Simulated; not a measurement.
# Zone-centre vibrations of TlCl

TlCl (space group Fm3̄m, No. 225), with a = 6.197 Å. Zone-centre modes computed with LDA by linear response, at the computed lattice constants. Each line is drawn with a width of 4 cm⁻¹, chosen for the plot; the lines are those of transverse modes, and the longitudinal ones of polar modes lie higher.

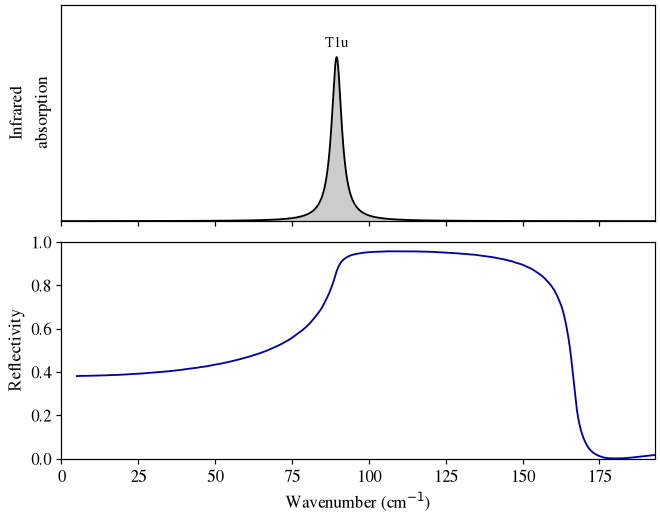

With two atoms in the primitive cell there are 3 optical modes. The two transverse ones lie at 89.5 cm⁻¹; the longitudinal one is lifted by its electric field. The vibrations raise the dielectric constant from 5.16 (electrons alone) to 17.84. By the Lyddane–Sachs–Teller relation the longitudinal partner of the single infrared mode then lies at 166 cm⁻¹. More than 80 % of the light is reflected from about 90 to 160 cm⁻¹: the reststrahlen band. The reflectivity treats each mode as an oscillator whose damping is assumed to be 2 % of its frequency. Away from the zone centre this structure has imaginary frequencies with LDA, so it isn't stable at this level.

This is not the usual form of TlCl, which has the space group Pm3̄m.

Run time: 9.2 s on 4 threads of Intel Xeon Platinum 8488C (Sapphire Rapids), shared host (DFPT phonons, LDA, TlCl, 2 atoms, k-mesh 8×8×8, cutoff 420 eV).
